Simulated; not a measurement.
# Ba on the In site in MgIn₂S₄: how the atoms around it move

Ba on the In site in MgIn₂S₄, a crystal with space group Fd3̄m: charge state −1, in a supercell of 56 atoms. The atoms were relaxed with PBEsol.

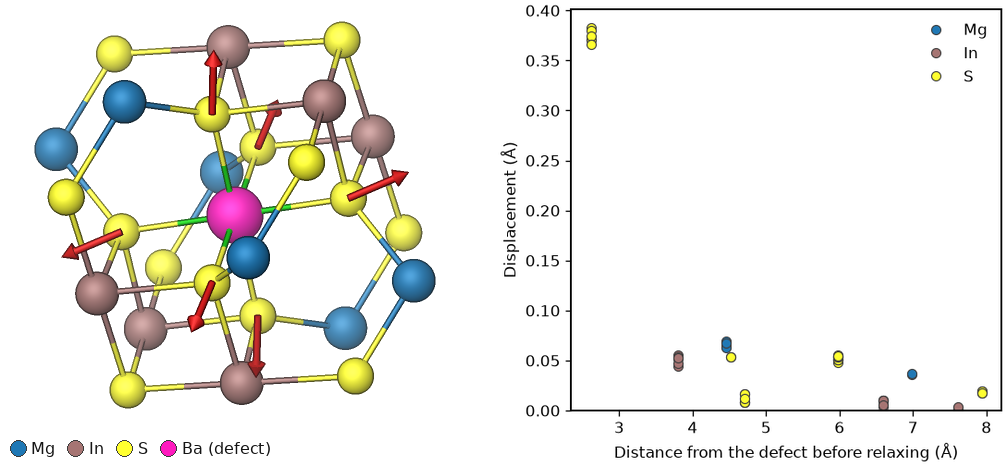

Left: the surroundings of the defect before relaxing, with arrows 4 times as long as the displacements. Right: how far each other atom moves.

The nearest neighbours of the Ba atom are six S. Their distance from it grows from 2.61 to 2.98 Å on average. The largest displacement of another atom is 0.38 Å; beyond 5.4 Å, half the shortest distance between a defect and its periodic image, no atom moves by more than 0.06 Å.

The run (relaxation of atoms, PBEsol, BaMg8In15S32, 56 atoms, charge -1, k-mesh 1×1×1, cutoff 420 eV) took 78 s on 4 threads of Arm Neoverse V1, shared host.
